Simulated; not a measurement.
# C: freezing in a mode

The task, for C: freeze in mode 10 at growing amplitude.

Program: an electronic-structure code. Level of theory: DFT r2SCAN, scalar-relativistic, plane waves, PAW. These are calculated values, not measurements.

## Step 1: The system as given

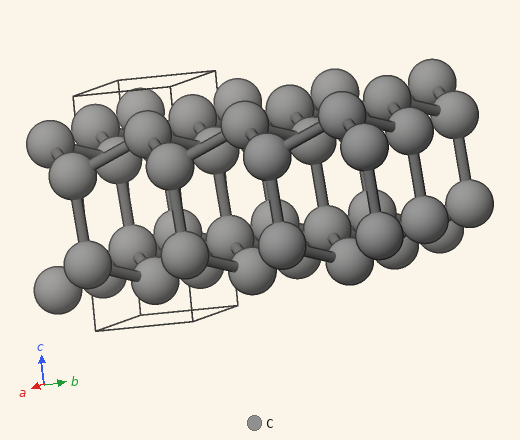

Start, viewed slightly off an axis; carbon grey. 3×4×1 cells are drawn.

Structure file:

```
CELL_PARAMETERS angstrom
0.00000 -1.78340 -1.78340
-1.78340 0.00000 -1.78340
1.78340 1.78340 -3.56680
ATOMIC_POSITIONS crystal
C 0.75000 0.75000 0.75000
C 0.25000 0.25000 0.25000
C 0.37500 0.37500 0.87500
C 0.87500 0.87500 0.37500
```

The cell is taken as given, not relaxed at this level.

## Step 2: Zero of energy

The cell is repeated 2 times, 4 atoms in all. Reference values: F = -1006.2221 eV; pressure -2.44 GPa; largest force 0.000 eV/Å; gap on the mesh 4.38 eV. It was computed beforehand with the settings of the runs below.

## Step 3: Next: freezing in a mode

Mode 10 of the phonon run on this cell, counted from the lowest, is frozen in: each atom moves by x times its row below, so x is the largest displacement.

```
atom      ux      uy      uz
  C1   0.577   0.577   0.577
  C2   0.577   0.577   0.577
  C3  -0.577  -0.577  -0.577
  C4  -0.577  -0.577  -0.577
```

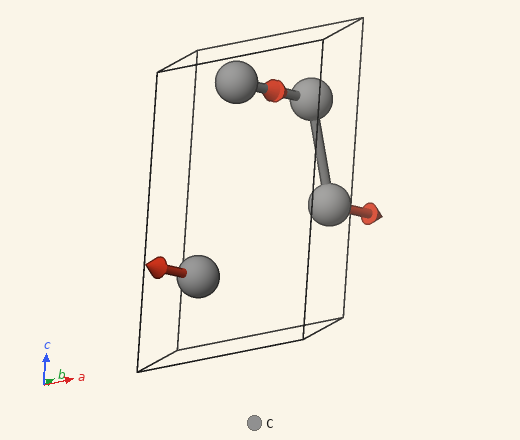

The mode's pattern as arrows, enlarged. Each atom of the cell is drawn once.

## Step 4: x = -0.200 Å

Input file input.yaml:

```yaml
crystal:
  lattice:
    - [0.0, -1.7834, -1.7834]
    - [-1.7834, 0.0, -1.7834]
    - [1.7834, 1.7834, -3.5668]
  atoms:
    - { symbol: C, position: [0.7985603568, 0.7985603568, 0.7338132144] }
    - { symbol: C, position: [0.2985603568, 0.2985603568, 0.2338132144] }
    - { symbol: C, position: [0.3264396432, 0.3264396432, 0.8911867856] }
    - { symbol: C, position: [0.8264396432, 0.8264396432, 0.3911867856] }
basis:
  ecutwfc: 500
kpoints:
  mp_grid: { grid: [12, 12, 10] }
hamiltonian:
  xc: r2scan
scf:
  occupations: { method: gaussian, width: 0.05 }
output:
  forces: true
  stress: true
  eigenvalues: true
```

The run is started by

```
$ dft run input.yaml --threads 2 --pin off --max-ram 5120MiB --backend cpu --events-out ev --progress --plain --runs-dir out
```

What it wrote, cut to the lines that bear on the results:

```text
Warning: RAYON_NUM_THREADS=2 ignored (pool sized by the plan → 2); use --threads N
[...]
Pseudopotentials: kind: paw
Pseudopotential: C, paw, valence charge 4, recommended cutoff 500 eV (meta_gga), C.paw
Functional definition: r2SCAN
[...]
Crystal: 4 atoms, lattice volume = 22.689 Å³
Basis set: ecut = 500 eV, 555 PW (Γ), exchange–correlation on 80×80×128 points (64 copies of the dense FFT grid, shifted against one another)
Bands: 12, of which v1, the nominal top of the filled ones, is band 8 counted from 1 (7 counted from 0)
Symmetry: 8 space group operations
Space group: R-3m (ITA 166), of the structure as read, at distance tolerance 2.8e-5 Å
k-points: 398 of 1440
[...]
SCF iter   1: F=—  HF=-1003.123203 eV  |F-HF|=—  |Δ(HF+E_count)|=         —  Δρ=1.04e-2  dr2=7.68e-3  dr2_τ=8.01e-1  ethr=1.77e-3  ⟨swp⟩=6.0  Hψ=29045  notcnv=0
[...]
SCF iter   6: F=-1003.236644 eV  HF=-1003.236644 eV  |F-HF|=5.53e-10  |Δ(HF+E_count)|=   4.27e-8  Δρ=1.69e-6  dr2=2.19e-10  dr2_τ=3.39e-11  ethr=3.29e-10  ⟨swp⟩=3.1  Hψ=20256  notcnv=0
[...]
SCF converged after 6 iterations
Free energy (F): -1003.236644 eV
[...]
E sigma→0 (E₀):  -1003.236637 eV
Entropy (-TS):   -0.000014 eV (-0.004 meV/atom)
Fermi energy:    16.019107 eV
[...]
--- Forces (eV/Å), atoms counted from 1 ---
  atom   1  C      2.40762320     2.40762320     2.40836446
  atom   2  C      2.40762320     2.40762320     2.40836446
  atom   3  C     -2.40762320    -2.40762320    -2.40836446
  atom   4  C     -2.40762320    -2.40762320    -2.40836446
[...]
--- Stress (GPa, compression-positive) ---
       23.810731      40.386193      40.383458
       40.386193      23.810731      40.383458
       40.383458      40.383458      23.817089
  P = ⅓ Tr σ = 23.8129 GPa (238.129 kbar)
--- Band table (eV; the first three rows and the last of 398) ---
  k-point 0: bands = ["-9.4845", "-3.3639", "-1.5082", "7.8927", "10.7005", "10.7005", "14.6831", "14.6987", "16.2735", "20.6896", "21.4235", "21.4235"]
[...]
```

Run time: 7 s. Hardware: 2 threads of Arm Neoverse V1, shared host; peak memory 0.44 GiB.

## Step 5: Point x = 0.150 Å

Input file input.yaml:

```yaml
crystal:
  lattice:
    - [0.0, -1.7834, -1.7834]
    - [-1.7834, 0.0, -1.7834]
    - [1.7834, 1.7834, -3.5668]
  atoms:
    - { symbol: C, position: [0.7135797324, 0.7135797324, 0.7621400892] }
    - { symbol: C, position: [0.2135797324, 0.2135797324, 0.2621400892] }
    - { symbol: C, position: [0.4114202676, 0.4114202676, 0.8628599108] }
    - { symbol: C, position: [0.9114202676, 0.9114202676, 0.3628599108] }
basis:
  ecutwfc: 500
kpoints:
  mp_grid: { grid: [12, 12, 10] }
hamiltonian:
  xc: r2scan
scf:
  occupations: { method: gaussian, width: 0.05 }
output:
  forces: true
  stress: true
  eigenvalues: true
```

The run is started by

```
$ dft run input.yaml --threads 2 --pin off --max-ram 5120MiB --backend cpu --events-out ev --progress --plain --runs-dir out
```

What it wrote, cut to the lines that bear on the results:

```text
[...]
SCF converged after 6 iterations
Free energy (F): -1001.554773 eV
[...]
E sigma→0 (E₀):  -1001.554631 eV
Entropy (-TS):   -0.000283 eV (-0.071 meV/atom)
Fermi energy:    15.513719 eV
[...]
--- Forces (eV/Å), atoms counted from 1 ---
  atom   1  C    -10.10120959   -10.10120959   -10.08412481
  atom   2  C    -10.10120959   -10.10120959   -10.08412481
  atom   3  C     10.10120959    10.10120959    10.08412481
  atom   4  C     10.10120959    10.10120959    10.08412481
[...]
--- Stress (GPa, compression-positive) ---
       47.555911      34.333207      34.804153
       34.333207      47.555911      34.804153
       34.804153      34.804153      48.125081
  P = ⅓ Tr σ = 47.7456 GPa (477.456 kbar)
--- Band table (eV; the first three rows and the last of 398) ---
  k-point 0: bands = ["-9.6664", "-4.3872", "-0.1884", "7.5994", "8.1260", "13.4430", "15.9109", "15.9109", "16.4735", "16.4742", "16.7349", "20.2484"]
[...]
```

Run time: 7.1 s. Hardware: 2 threads of Arm Neoverse V1, shared host; peak memory 0.44 GiB.

## Step 6: Point x = -0.100 Å

Input file input.yaml:

```yaml
crystal:
  lattice:
    - [0.0, -1.7834, -1.7834]
    - [-1.7834, 0.0, -1.7834]
    - [1.7834, 1.7834, -3.5668]
  atoms:
    - { symbol: C, position: [0.7742801784, 0.7742801784, 0.7419066072] }
    - { symbol: C, position: [0.2742801784, 0.2742801784, 0.2419066072] }
    - { symbol: C, position: [0.3507198216, 0.3507198216, 0.8830933928] }
    - { symbol: C, position: [0.8507198216, 0.8507198216, 0.3830933928] }
basis:
  ecutwfc: 500
kpoints:
  mp_grid: { grid: [12, 12, 10] }
hamiltonian:
  xc: r2scan
scf:
  occupations: { method: gaussian, width: 0.05 }
output:
  forces: true
  stress: true
  eigenvalues: true
```

The run is started by

```
$ dft run input.yaml --threads 2 --pin off --max-ram 5120MiB --backend cpu --events-out ev --progress --plain --runs-dir out
```

What it wrote, cut to the lines that bear on the results:

```text
Warning: RAYON_NUM_THREADS=2 ignored (pool sized by the plan → 2); use --threads N
[...]
[... 3 set-up lines as earlier in the session ...]
[...]
Crystal: 4 atoms, lattice volume = 22.689 Å³
Basis set: ecut = 500 eV, 555 PW (Γ), exchange–correlation on 80×80×128 points (64 copies of the dense FFT grid, shifted against one another)
Bands: 12, of which v1, the nominal top of the filled ones, is band 8 counted from 1 (7 counted from 0)
[... 2 set-up lines as earlier in the session ...]
k-points: 398 of 1440
[...]
SCF iter   1: F=—  HF=-1004.968158 eV  |F-HF|=—  |Δ(HF+E_count)|=         —  Δρ=9.05e-3  dr2=5.08e-3  dr2_τ=7.79e-1  ethr=1.77e-3  ⟨swp⟩=5.9  Hψ=28426  notcnv=0
[...]
SCF iter   6: F=-1005.078112 eV  HF=-1005.078112 eV  |F-HF|=7.56e-9  |Δ(HF+E_count)|=   5.63e-7  Δρ=1.28e-5  dr2=1.10e-8  dr2_τ=1.53e-9  ethr=6.25e-10  ⟨swp⟩=3.6  Hψ=20978  notcnv=0
[...]
SCF converged after 6 iterations
Free energy (F): -1005.078112 eV
[...]
E sigma→0 (E₀):  -1005.078112 eV
Fermi energy:    16.658323 eV
[...]
--- Forces (eV/Å), atoms counted from 1 ---
  atom   1  C      2.69562721     2.69562721     2.69397748
  atom   2  C      2.69562721     2.69562721     2.69397748
  atom   3  C     -2.69562721    -2.69562721    -2.69397748
  atom   4  C     -2.69562721    -2.69562721    -2.69397748
[...]
--- Stress (GPa, compression-positive) ---
        7.341239       7.202189       7.173078
        7.202189       7.341239       7.173078
        7.173078       7.173078       7.356759
  P = ⅓ Tr σ = 7.3464 GPa (73.464 kbar)
--- Band table (eV; the first three rows and the last of 398) ---
  k-point 0: bands = ["-9.4402", "-3.3697", "-1.2206", "8.7581", "11.6632", "11.6633", "12.5141", "16.3636", "17.1183", "18.8325", "20.5007", "20.5007"]
[...]
```

Run time: 7 s. Hardware: 2 threads of Arm Neoverse V1, shared host; peak memory 0.44 GiB.

## Step 7: x = 0.050 Å

Input file input.yaml:

```yaml
crystal:
  lattice:
    - [0.0, -1.7834, -1.7834]
    - [-1.7834, 0.0, -1.7834]
    - [1.7834, 1.7834, -3.5668]
  atoms:
    - { symbol: C, position: [0.7378599108, 0.7378599108, 0.7540466964] }
    - { symbol: C, position: [0.2378599108, 0.2378599108, 0.2540466964] }
    - { symbol: C, position: [0.3871400892, 0.3871400892, 0.8709533036] }
    - { symbol: C, position: [0.8871400892, 0.8871400892, 0.3709533036] }
basis:
  ecutwfc: 500
kpoints:
  mp_grid: { grid: [12, 12, 10] }
hamiltonian:
  xc: r2scan
scf:
  occupations: { method: gaussian, width: 0.05 }
output:
  forces: true
  stress: true
  eigenvalues: true
```

The run is started by

```
$ dft run input.yaml --threads 2 --pin off --max-ram 5120MiB --backend cpu --events-out ev --progress --plain --runs-dir out
```

What it wrote, cut to the lines that bear on the results:

```text
[...]
SCF converged after 6 iterations
Free energy (F): -1005.793493 eV
[...]
E sigma→0 (E₀):  -1005.793493 eV
Fermi energy:    15.880072 eV
[...]
--- Forces (eV/Å), atoms counted from 1 ---
  atom   1  C     -2.60543758    -2.60543758    -2.60544776
  atom   2  C     -2.60543758    -2.60543758    -2.60544776
  atom   3  C      2.60543758     2.60543758     2.60544776
  atom   4  C      2.60543758     2.60543758     2.60544776
[...]
--- Stress (GPa, compression-positive) ---
        1.649623       3.954928       3.956118
        3.954928       1.649623       3.956118
        3.956119       3.956119       1.649517
  P = ⅓ Tr σ = 1.6496 GPa (16.496 kbar)
--- Band table (eV; the first three rows and the last of 398) ---
  k-point 0: bands = ["-9.4107", "-3.6109", "-0.4969", "9.2928", "11.2803", "11.4516", "14.2730", "14.2730", "18.2617", "18.2617", "20.3989", "20.8772"]
[...]
```

Wall time 6.8 s (2 threads of Arm Neoverse V1, shared host); peak memory 0.44 GiB.

## Step 8: Point x = 0.200 Å

Input file input.yaml:

```yaml
crystal:
  lattice:
    - [0.0, -1.7834, -1.7834]
    - [-1.7834, 0.0, -1.7834]
    - [1.7834, 1.7834, -3.5668]
  atoms:
    - { symbol: C, position: [0.7014396432, 0.7014396432, 0.7661867856] }
    - { symbol: C, position: [0.2014396432, 0.2014396432, 0.2661867856] }
    - { symbol: C, position: [0.4235603568, 0.4235603568, 0.8588132144] }
    - { symbol: C, position: [0.9235603568, 0.9235603568, 0.3588132144] }
basis:
  ecutwfc: 500
kpoints:
  mp_grid: { grid: [12, 12, 10] }
hamiltonian:
  xc: r2scan
scf:
  occupations: { method: gaussian, width: 0.05 }
output:
  forces: true
  stress: true
  eigenvalues: true
```

The run is started by

```
$ dft run input.yaml --threads 2 --pin off --max-ram 5120MiB --backend cpu --events-out ev --progress --plain --runs-dir out
```

What it wrote, cut to the lines that bear on the results:

```text
Warning: RAYON_NUM_THREADS=2 ignored (pool sized by the plan → 2); use --threads N
[...]
[... 3 set-up lines as earlier in the session ...]
[...]
Crystal: 4 atoms, lattice volume = 22.689 Å³
Basis set: ecut = 500 eV, 555 PW (Γ), exchange–correlation on 80×80×128 points (64 copies of the dense FFT grid, shifted against one another)
Bands: 12, of which v1, the nominal top of the filled ones, is band 8 counted from 1 (7 counted from 0)
[... 2 set-up lines as earlier in the session ...]
k-points: 398 of 1440
[...]
SCF iter   1: F=—  HF=-997.215634 eV  |F-HF|=—  |Δ(HF+E_count)|=         —  Δρ=1.09e-2  dr2=1.29e-2  dr2_τ=1.23e0  ethr=1.77e-3  ⟨swp⟩=6.4  Hψ=29789  notcnv=0
[...]
SCF iter   6: F=-997.263040 eV  HF=-997.263040 eV  |F-HF|=4.96e-9  |Δ(HF+E_count)|=   9.75e-9  Δρ=1.20e-5  dr2=8.83e-9  dr2_τ=1.53e-9  ethr=6.25e-10  ⟨swp⟩=6.0  Hψ=23391  notcnv=0
[...]
SCF converged after 6 iterations
Free energy (F): -997.263040 eV
[...]
E sigma→0 (E₀):  -997.262637 eV
Entropy (-TS):   -0.000806 eV (-0.201 meV/atom)
Fermi energy:    14.453818 eV
[...]
--- Forces (eV/Å), atoms counted from 1 ---
  atom   1  C    -14.93407437   -14.93407437   -14.92536721
  atom   2  C    -14.93407437   -14.93407437   -14.92536721
  atom   3  C     14.93407437    14.93407437    14.92536721
  atom   4  C     14.93407437    14.93407437    14.92536721
[...]
--- Stress (GPa, compression-positive) ---
      101.059800      74.575306      75.220183
       74.575306     101.059800      75.220183
       75.220185      75.220185     101.792484
  P = ⅓ Tr σ = 101.3040 GPa (1013.040 kbar)
--- Band table (eV; the first three rows and the last of 398) ---
  k-point 0: bands = ["-9.8629", "-4.9055", "-0.1809", "6.7503", "6.9878", "14.5112", "14.5113", "14.6191", "14.9050", "17.6760", "17.6776", "19.1524"]
[...]
```

Wall time 7 s (2 threads of Arm Neoverse V1, shared host); peak memory 0.44 GiB.

(Part 1 of 2 ends here.)
